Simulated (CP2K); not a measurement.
# SCl2O2 (sulfuryl chloride): PBE/DZVP-MOLOPT-SR-GTH (core potential)

What is the vertical ionisation energy of SCl2O2 (sulfuryl chloride) at PBE/DZVP-MOLOPT-SR-GTH (core potential)? 

Program for the calculation: CP2K 2026.2.

2 further runs of the same task are left out: 2 set aside as unsound or not needed.

**Experimental background.**

NIST CCCBDB quotes, for the gas: dipole moment 1.81 D.

The results are compared with them further down.

## (1) Starting point

SCl2O2: 5 atoms, total charge 0, spin state singlet. As SMILES, `O=S(=O)(Cl)Cl`. The coordinates come from a PBE0-D4/def2-TZVP relaxation.

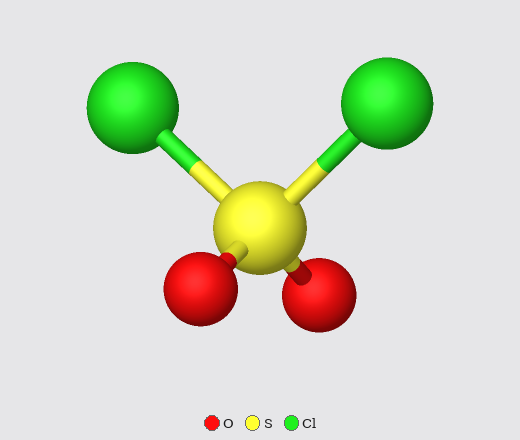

The structure, seen from a chosen angle (oxygen red, sulfur yellow, chlorine green).

## (2) The energy at PBE/DZVP-MOLOPT-SR-GTH (core potential)

Input file job.inp:

```
&global
    project_name job
    run_type ENERGY
    print_level MEDIUM
&end global
&force_eval
    method QS
    &dft
        basis_set_file_name BASIS_MOLOPT
        potential_file_name GTH_POTENTIALS
        # Quickstep
        &qs
            method GPW
            eps_default 1.0E-10
        &end qs
        # real-space grids
        &mgrid
            cutoff 400
            rel_cutoff 50
            ngrids 4
        &end mgrid
        &poisson
            periodic NONE
            poisson_solver MULTIPOLE
        &end poisson
        # self-consistent field
        &scf
            scf_guess ATOMIC
            eps_scf 1.0E-06
            max_scf 100
            added_mos 5
            &diagonalization
                algorithm STANDARD
            &end diagonalization
            &mixing
                method PULAY_MIXING
                alpha 0.3
                nbuffer 4
            &end mixing
        &end scf
        &xc
            &xc_functional PBE
            &end xc_functional
        &end xc
        &print
            &moments
                periodic F
                reference COM
                max_moment 1
            &end moments
            &mo ON
                energies T
                occupation_numbers T
                ndigits 6
                &each
                    qs_scf 0
                &end each
                add_last NUMERIC
            &end mo
            &hirshfeld OFF
            &end hirshfeld
        &end print
    &end dft
    &subsys
        &cell
            abc 9.2 9.6 9.8
            periodic NONE
        &end cell
        &coord
            O      0.866100     0.300300    -1.246600
            S     -0.068500     0.126800    -0.197800
            O     -1.381700     0.653700    -0.241000
            Cl    -0.209600    -1.845200     0.179900
            Cl     0.793700     0.764400     1.505600
        &end coord
        &topology
            &center_coordinates
            &end center_coordinates
        &end topology
        &kind O
            basis_set DZVP-MOLOPT-SR-GTH-q6
            potential GTH-PBE-q6
        &end kind
        &kind S
            basis_set DZVP-MOLOPT-SR-GTH-q6
            potential GTH-PBE-q6
        &end kind
        &kind Cl
            basis_set DZVP-MOLOPT-SR-GTH-q7
            potential GTH-PBE-q7
        &end kind
    &end subsys
&end force_eval
```

On the command line:

```console
$ OMP_NUM_THREADS=1 cp2k.psmp -i job.inp -o job.out
```

The program printed:

```text
CP2K| version string:                                       CP2K version 2026.2
[...]
 GLOBAL| Method name                                                        CP2K
[...]
 GLOBAL| Run type                                                         ENERGY
[...]
 DFT| Spin restricted Kohn-Sham (RKS) calculation                            RKS
 DFT| Multiplicity                                                             1
[...]
 DFT| Charge                                                                   0
[...]
 FUNCTIONAL| PBE:
 QS| Method:                                                                 GPW
[...]
 QS| Density cutoff [a.u.]:                                                200.0
[...]
 QS| Relative density cutoff [a.u.]:                                        25.0
[...]
                             - Atoms:                                          5
[...]
                             - Spherical basis functions:                     65
[...]
 Number of electrons:                                                         32
[...]
     1 NoMix/Diag. 0.30E+00    0.8     0.89926691       -72.5854385954 -7.26E+01
[...]
    22 Pulay/Diag. 0.30E+00    0.9     0.00000063       -72.1903367234  6.28E-06
  *** SCF run converged in    22 steps ***
[...]
  Overlap energy of the core charge distribution:               0.00000100143894
  Self energy of the core charge distribution:               -174.65950333334774
  Core Hamiltonian energy:                                     44.99592189652166
  Hartree energy:                                              72.67786126337457
  Exchange-correlation energy:                                -15.20461755143502
  Total energy:                                               -72.19033672344759
[...]
                     Mulliken Population Analysis
 #  Atom  Element  Kind  Atomic population                           Net charge
       1     O        1          6.227552                             -0.227552
       2     S        2          5.461341                              0.538659
       3     O        1          6.227164                             -0.227164
       4     Cl       3          7.041423                             -0.041423
       5     Cl       3          7.042520                             -0.042520
 # Total charge                             32.000000                 -0.000000
[...]
  Dipole moment [Debye]
    X=  0.4550046E+00 Y= -0.8684873E+00 Z=  0.1325326E+01  Total=      1.6485716
 ENERGY| Total FORCE_EVAL ( QS ) energy [hartree]            -72.190336723447587
[...]
```

Wall time 20 s (1 thread of Arm Neoverse V2, shared host); peak memory 0.99 GiB.

## (3) The doublet cation at the same level

Input file mol.inp:

```
&GLOBAL
 PROJECT mol
 RUN_TYPE ENERGY
 PRINT_LEVEL MEDIUM
&END
&FORCE_EVAL
 METHOD QS
 &DFT
  BASIS_SET_FILE_NAME BASIS_MOLOPT
  POTENTIAL_FILE_NAME GTH_POTENTIALS
  CHARGE 1
  MULTIPLICITY 2
  UKS T
  # Quickstep
  &QS
   METHOD GPW
   EPS_DEFAULT 1.0E-10
  &END
  # real-space grids
  &MGRID
   CUTOFF 400
   REL_CUTOFF 50
   NGRIDS 4
  &END
  &POISSON
   PERIODIC NONE
   POISSON_SOLVER MULTIPOLE
  &END
  &SCF
   SCF_GUESS ATOMIC
   EPS_SCF 1.0E-06
   MAX_SCF 40
   &OT
    MINIMIZER DIIS
    PRECONDITIONER FULL_SINGLE_INVERSE
   &END
   &OUTER_SCF
    EPS_SCF 1.0E-06
    MAX_SCF 5
   &END
  &END
  &XC
   &XC_FUNCTIONAL PBE
   &END
  &END
  &PRINT
   &MOMENTS
    PERIODIC F
    REFERENCE COM
    MAX_MOMENT 1
   &END
   &MO_CUBES
    NLUMO 3
    NHOMO -1
    WRITE_CUBE F
   &END
   &HIRSHFELD OFF
   &END
  &END
 &END
 &SUBSYS
  # box in angstrom
  &CELL
   ABC 9.2 9.6 9.8
   PERIODIC NONE
  &END
  &COORD
   O      0.866100     0.300300    -1.246600
   S     -0.068500     0.126800    -0.197800
   O     -1.381700     0.653700    -0.241000
   Cl    -0.209600    -1.845200     0.179900
   Cl     0.793700     0.764400     1.505600
  &END
  &TOPOLOGY
   &CENTER_COORDINATES
   &END
  &END
  &KIND O
   BASIS_SET DZVP-MOLOPT-SR-GTH-q6
   POTENTIAL GTH-PBE-q6
  &END
  &KIND S
   BASIS_SET DZVP-MOLOPT-SR-GTH-q6
   POTENTIAL GTH-PBE-q6
  &END
  &KIND Cl
   BASIS_SET DZVP-MOLOPT-SR-GTH-q7
   POTENTIAL GTH-PBE-q7
  &END
 &END
&END
```

On the command line:

```console
$ OMP_NUM_THREADS=1 cp2k.psmp mol.inp > mol.out
```

The program printed:

```text
CP2K| version string:                                       CP2K version 2026.2
[...]
 GLOBAL| Method name                                                        CP2K
[...]
 GLOBAL| Run type                                                         ENERGY
[...]
 DFT| Spin unrestricted (spin-polarized) Kohn-Sham calculation               UKS
 DFT| Multiplicity                                                             2
[...]
 DFT| Charge                                                                   1
[...]
 FUNCTIONAL| PBE:
 QS| Method:                                                                 GPW
[...]
 QS| Density cutoff [a.u.]:                                                200.0
[...]
 QS| Relative density cutoff [a.u.]:                                        25.0
[...]
                             - Atoms:                                          5
[...]
                             - Spherical basis functions:                     65
[...]
 Number of electrons:                                                         16
[...]
     1 OT DIIS     0.80E-01    1.3     0.08059685       -69.7324314783 -6.97E+01
[...]
    40 OT DIIS     0.80E-01    1.4     0.00000068       -71.7725325704 -1.18E-08
  *** SCF run converged in    40 steps ***
[...]
  Overlap energy of the core charge distribution:               0.00000100143894
  Self energy of the core charge distribution:               -174.65950333334774
  Core Hamiltonian energy:                                     44.51474894565668
  Hartree energy:                                              73.18254219619371
  Exchange-correlation energy:                                -14.81032138035615
  Total energy:                                               -71.77253257041457
[...]
                     Mulliken Population Analysis
 #  Atom  Element  Kind  Atomic population (alpha,beta) Net charge  Spin moment
       1     O        1         3.165160     2.875910    -0.041070     0.289249
       2     S        2         2.673463     2.761953     0.564584    -0.088490
       3     O        1         3.165528     2.875405    -0.040933     0.290123
       4     Cl       3         3.498379     3.241730     0.259891     0.256649
       5     Cl       3         3.497471     3.245001     0.257528     0.252470
 # Total charge and spin       16.000000    15.000000     1.000000     1.000000
[...]
  Dipole moment [Debye]
    X=  0.4490945E+00 Y= -0.8747895E+00 Z=  0.1320229E+01  Total=      1.6461914
[...]
 HOMO - LUMO gap [eV] :    0.068485
 ENERGY| Total FORCE_EVAL ( QS ) energy [hartree]            -71.772532570414569
[...]
```

Wall time 1.9 min (1 thread of Arm Neoverse V2, shared host); peak memory 0.92 GiB.

## (4) Results

At PBE/DZVP-MOLOPT-SR-GTH (core potential):

| quantity | value |
| --- | --- |
| singlet SCl2O2: total energy | -72.19034 Eh |
| singlet SCl2O2: dipole moment | 1.65 D |
| singlet SCl2O2: HOMO energy | -8.15 eV |
| singlet SCl2O2: LUMO energy | -3.86 eV |
| singlet SCl2O2: HOMO–LUMO gap | 4.29 eV |
| doublet cation: total energy | -71.77253 Eh |
| doublet cation: HOMO energy (highest over α and β) | -14.65 eV |
| doublet cation: LUMO energy (lowest over α and β) | -14.58 eV |
| doublet cation: ⟨S²⟩ | 0.754 |
| vertical ionisation energy (to the doublet cation) | 11.369 eV |

**Reading.** Removing an electron at fixed nuclei costs 11.37 eV (1097 kJ/mol). The negative HOMO energy of the first species, 8.15 eV, lies 3.22 eV below that difference. At PBE/DZVP-MOLOPT-SR-GTH: The measured dipole moment is 1.81 D (NIST CCCBDB); the computed value is 0.16 D (9 %) too low.
